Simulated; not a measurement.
**Single-point calculation, with input and output: Sb2Au**

- system: Sb2Au (Fm-3m, 3 atoms in the cell)
- method: DFT LDA, scalar-relativistic, plane waves, PAW, no spin polarisation

The structure derives from an entry of the Crystallography Open Database. It belongs to a series of runs on one base structure; here: volume × 1.02. Figures and captions count atoms from 1; the log counts them from 0 in places.

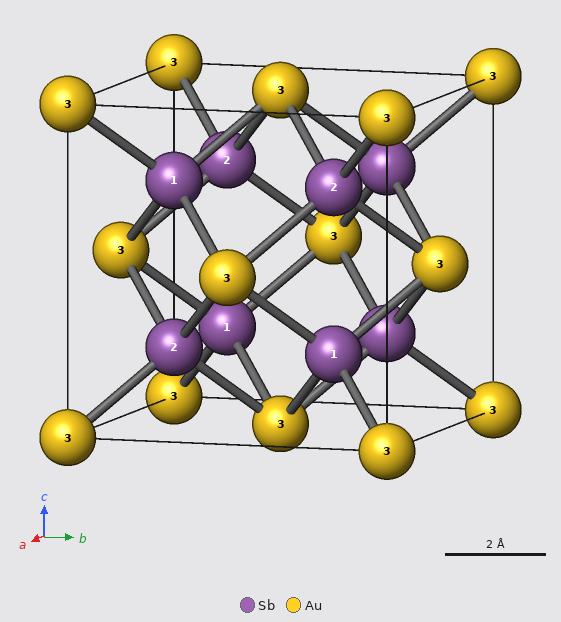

Figure 1. The structure (ball-and-stick view of the cell 4 times as large as that of the calculation, set on its symmetry axes, seen slightly off an axis; atoms are numbered from 1 in the order of the input). An atom can appear more than once, as a periodic image. Near neighbours in the periodic cell (some may lie outside the picture): Sb has 4 Au at 2.93 Å; Au has 8 Sb at 2.93 Å.

### Input
```yaml
crystal:
  lattice:
    - [0.0, 3.3862241869, 3.3862241869]
    - [3.3862241869, 0.0, 3.3862241869]
    - [3.3862241869, 3.3862241869, 0.0]
  atoms:
    - { symbol: Sb, position: [0.25, 0.25, 0.25] }
    - { symbol: Sb, position: [0.75, 0.75, 0.75] }
    - { symbol: Au, position: [0.0, 0.0, 0.0] }
basis:
  ecutwfc: 420
  ecutrho_ratio: 4
kpoints:
  mp_grid: { grid: [6, 6, 6] }
hamiltonian:
  xc: lda
scf:
  occupations: { method: gaussian, width: 0.05 }
output:
  forces: true
  stress: true
  eigenvalues: true
```

Machine: 4 threads of Arm Neoverse V1, 24 GiB of memory available, shared host.

Launch command:
```bash
dft run input.yaml --threads 4 --pin off --max-ram 8192MiB --backend cpu --events-out ev --progress --plain --runs-dir out
```

### Log
```
Engine: dft, aarch64-unknown-linux-gnu
Pseudopotentials: kind: paw
Pseudopotential: Sb, paw, valence charge 15, recommended cutoff 420 eV (normal), Sb.paw
Pseudopotential: Au, paw, valence charge 19, recommended cutoff 420 eV (normal), Au.paw
Functional definition: SPW92
  exchange = slater_x
  correlation = pw_c
Crystal: 3 atoms, lattice volume = 77.656 Å³
Basis set: ecut = 420 eV, 1471 PW (Γ)
Bands: 30, of which v1, the nominal top of the filled ones, is band 25 counted from 1 (24 counted from 0)
Symmetry: 48 space group operations
Space group: Fm-3m (ITA 225), of the structure as read, at distance tolerance 4.3e-5 Å
k-points: 16 of 216
Non-local potential: Sb, projectors of the file, l = 0: 2, l = 1: 2, l = 2: 2, l = 3: 2
Non-local potential: Au, projectors of the file, l = 0: 3, l = 1: 2, l = 2: 2, l = 3: 1
PAW form: soft (Blöchl's): semilocal exchange-correlation on the pseudo side does not see the compensation charge
PAW frozen core: Sb, regenerated for the run's functional, and the local potential with it (the file was generated under x = pbe(κ = 0.804, μ = 0.2195149727645171), c = pbe(β = 0.06672455060314922))
PAW frozen core: Au, regenerated for the run's functional, and the local potential with it (the file was generated under x = pbe(κ = 0.804, μ = 0.2195149727645171), c = pbe(β = 0.06672455060314922))
PAW one-centre angular grid: Sb, 590 points (default); XC on 64 Gauss nodes
PAW one-centre angular grid: Au, 590 points (default); XC on 64 Gauss nodes
Initial density: superposition of atomic densities (neutral atoms: chi_scale 0, normalization atom), corrected by the library's trained network
Initial wavefunctions: pseudopotential atomic-orbital guess
Functional: x = slater, c = lda
SCF iter   1: F=—  HF=-25536.387271 eV  |F-HF|=—  |Δ(HF+E_count)|=         —  Δρ=8.20e-3  dr2=3.85e-2  ethr=1.77e-3  ⟨swp⟩=7.1  Hψ=2102  notcnv=0
preconditioner: auto → LDOS  [insulator: Δε(μ)=0.170 eV  Ē_g=8.627 eV  σ=0.050 eV  W_gap=0.73  n_scr=14 (ndim 8)  ℏωp=19.3 eV  f_vac=0.042  D(μ)=1.48/eV (n_scr^D=14)  ε∞_Penn≈6.0  β→1.0]
SCF iter   2: F=—  HF=-25536.378256 eV  |F-HF|=—  |Δ(HF+E_count)|=   9.02e-3  Δρ=2.07e-3  dr2=2.37e-3  ethr=7.85e-5  ⟨swp⟩=2.7  Hψ=972  notcnv=0  defer=9
SCF iter   3: F=—  HF=-25536.377174 eV  |F-HF|=—  |Δ(HF+E_count)|=   1.08e-3  Δρ=9.06e-4  dr2=4.30e-4  ethr=4.84e-6  ⟨swp⟩=2.0  Hψ=837  notcnv=0  defer=9
SCF iter   4: F=—  HF=-25536.376963 eV  |F-HF|=—  |Δ(HF+E_count)|=   2.11e-4  Δρ=2.65e-4  dr2=3.68e-5  ethr=8.77e-7  ⟨swp⟩=2.0  Hψ=784  notcnv=0  defer=9
SCF iter   5: F=—  HF=-25536.376954 eV  |F-HF|=—  |Δ(HF+E_count)|=   9.35e-6  Δρ=4.73e-5  dr2=9.83e-7  ethr=7.52e-8  ⟨swp⟩=2.0  Hψ=768  notcnv=0  defer=9
SCF iter   6: F=-25536.376954 eV  HF=-25536.376954 eV  |F-HF|=7.95e-9  |Δ(HF+E_count)|=   4.88e-7  Δρ=5.25e-6  dr2=1.13e-8  ethr=2.04e-10  ⟨swp⟩=8.6  Hψ=2388  notcnv=0
SCF 1 converged in 6 iterations: F = -25536.376954 eV  dr2 = 1.13e-8
  greatest PAW one-centre occupation: 1.003 electrons in one spin orbital (limit 2), on the Au atom at site 2 (counted from 0), in its partial waves of l = 0
```

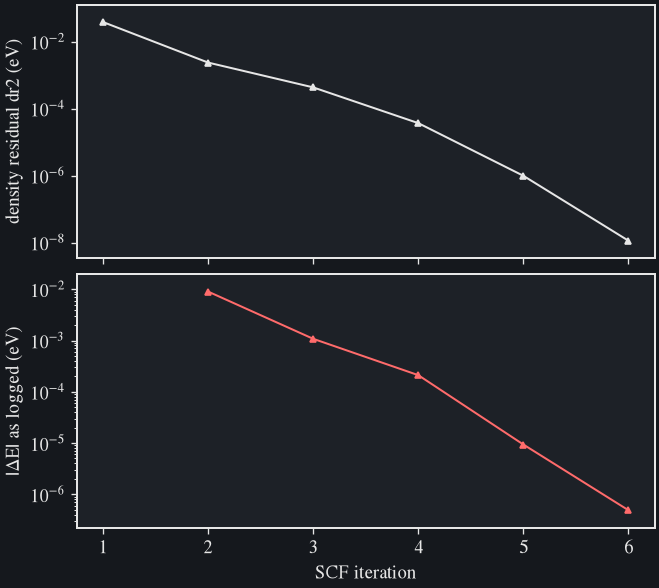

Figure 2. Convergence of the self-consistent field: density residual dr2 and size of the energy change against the SCF iteration. The residual falls at every step.

```
SCF converged after 6 iterations
Free energy (F): -25536.376954 eV
Harris-Foulkes:  -25536.376954 eV  (|F-HF|=7.95e-9)
Internal energy: -25536.375282 eV  (E = F + TS)
E sigma→0 (E₀):  -25536.376118 eV
Entropy (-TS):   -0.001671 eV (-0.557 meV/atom)
Fermi energy:    12.456321 eV
--- Per-component energies (eV) ---
  E_band       = -657.674294
  E_kinetic    = 1021.177687
  E_local      = -5627.357430  (includes V_loc(G=0)·N_el)
  E_nonlocal   = 810.704868
  E_hartree    = 2480.562362
  E_xc         = -503.424616
  E_vxc        = -470.821303  (∫ρ·V_xc dr)
  E_paw        = -18273.489358  (= ΣΔE_a)
  E_vpaw       = -1352.508281  (= ΣTr[D̂ρ^β])
  E_aug_tail   = 0.001269  (compensation charges beyond the density's cutoff)
  E_ewald      = -5446.190430
  E_core_change = 1.640365  (= ΣΔE_core)
  E_smearing   = -0.001671  (= −TS)
  E_closure    = -0.000000  (closes the sum)
  Σ components = -25536.376954   (vs F -25536.376954, Δ=0.00e0)
--- Forces (eV/Å), atoms counted from 1 ---
  atom   1  Sb    -0.00000000     0.00000000     0.00000000
  atom   2  Sb    -0.00000000    -0.00000000     0.00000000
  atom   3  Au    -0.00000000    -0.00000000     0.00000000
  max |Σ_I F_I| component: 1.20e-16 eV/Å
--- Stress (GPa, compression-positive) ---
       -1.679715      -0.000000      -0.000000
       -0.000000      -1.679715       0.000000
        0.000000      -0.000000      -1.679715
  P = ⅓ Tr σ = -1.6797 GPa (-16.797 kbar)
--- Band table (eV; the first three rows and the last of 16) ---
  k-point 0: bands = ["-94.3065", "-45.6100", "-45.6100", "-45.6100", "-17.0982", "-17.0982", "-17.0643", "-17.0643", "-17.0643", "-17.0271", "-17.0271", "-17.0271", "-16.9921", "-16.9921", "-0.2369", "5.3417", "6.1120", "6.1120", "6.1120", "7.3245", "7.3245", "12.0968", "12.0968", "12.0968", "12.9393", "12.9393", "12.9393", "13.5673", "15.1043", "15.1043"]
  k-point 1: bands = ["-94.3065", "-45.6100", "-45.6100", "-45.6100", "-17.0911", "-17.0911", "-17.0625", "-17.0617", "-17.0617", "-17.0295", "-17.0295", "-17.0292", "-16.9993", "-16.9993", "0.0219", "4.3088", "6.2081", "6.2081", "7.1831", "7.2947", "7.2947", "10.1941", "11.4830", "11.4830", "12.3092", "12.9319", "12.9319", "14.6070", "15.7335", "15.7335"]
  k-point 2: bands = ["-94.3065", "-45.6101", "-45.6100", "-45.6100", "-17.0718", "-17.0718", "-17.0564", "-17.0547", "-17.0547", "-17.0361", "-17.0361", "-17.0358", "-17.0188", "-17.0188", "0.7513", "3.1099", "6.3927", "6.3927", "7.2949", "7.2949", "7.4844", "9.3186", "10.6010", "10.6010", "11.4850", "12.7046", "12.7046", "15.5094", "17.2585", "17.2585"]
  k-point 15: bands = ["-94.3065", "-45.6101", "-45.6101", "-45.6100", "-17.0837", "-17.0671", "-17.0632", "-17.0507", "-17.0448", "-17.0447", "-17.0399", "-17.0298", "-17.0245", "-17.0059", "2.0818", "2.5897", "5.3856", "6.6142", "7.0270", "7.1186", "7.4424", "7.4491", "8.4969", "10.3549", "13.2594", "13.8224", "15.4710", "16.3825", "17.1123", "19.5696"]
```

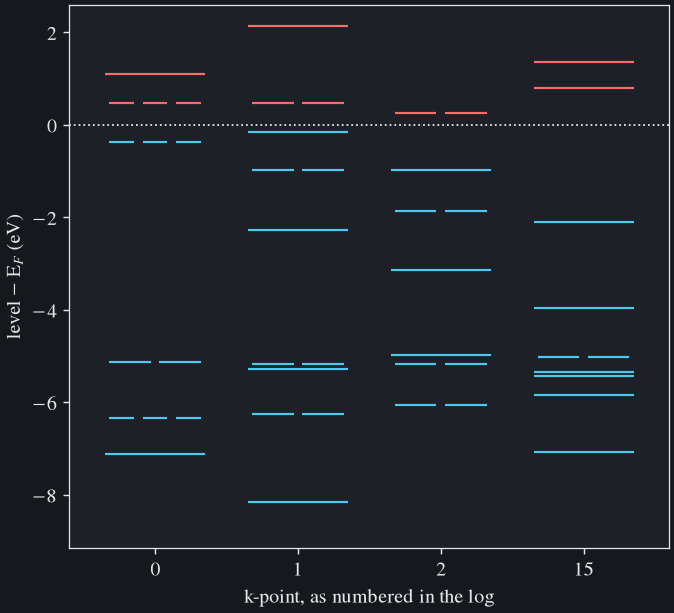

Figure 3. Kohn–Sham levels near the Fermi level (dotted) at the few k-points that the log prints; levels within 0.02 eV of each other stand side by side. The system is metallic on the full mesh.

### Summary

- outcome: converged
- space group (tolerance 0.01 Å): Fm-3m (225)
- electrons treated: 49
- free energy: −25536.3770 eV
- Fermi energy: 12.456 eV
- gap on the k-point mesh: none (metallic)
- pressure: −1.68 GPa
- largest force (length of the vector): under 0.001 eV/Å
- wall time: 0.97 s (CPU time 3 s)
- peak memory: 0.36 GiB

### Remarks

Spin–orbit coupling is left out, which matters for Au.
